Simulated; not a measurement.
# Zn: phonon dispersion

Zinc (Zn, space group P6₃/mmc, No. 194), a = 2.602 Å and c = 4.946 Å. The phonons were computed with r²SCAN by linear response on a 4 × 4 × 2 mesh of wavevectors, at the computed lattice constants. The density of states is smoothed a little.

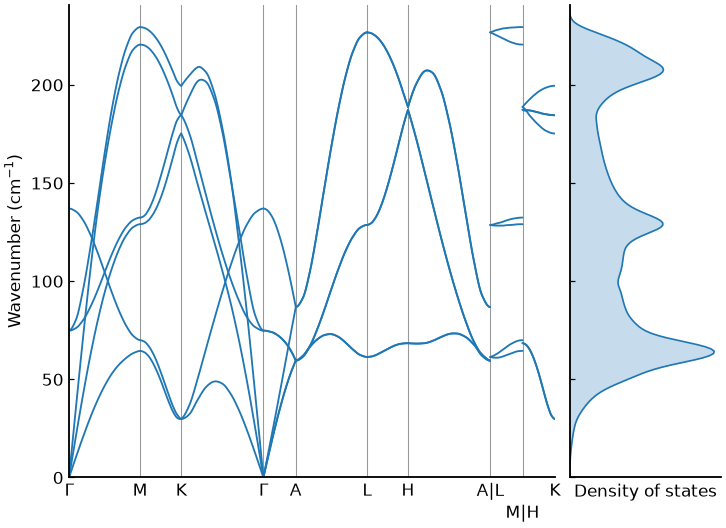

With two atoms in the primitive cell there are six branches, three of them acoustic. The top of the dispersion is 229 cm⁻¹, reached at M. Half of the modes lie below 120 cm⁻¹, and the density of states is highest near 64.0 cm⁻¹. Along Γ–A, for example, the two lowest branches coincide: they are the transverse acoustic pair, which reaches 59.5 cm⁻¹ at A. With these modes the heat capacity at 300 K is 97 % of the Dulong–Petit value. The zero-point energy comes to 23.1 meV per atom.

Run time: 64 min on 4 threads of Intel Xeon at 2.50GHz (Skylake/Cascade Lake), shared host (DFPT phonons, r2SCAN, Zn, 2 atoms, k-mesh 24×24×10, cutoff 500 eV, q-mesh 4×4×2).
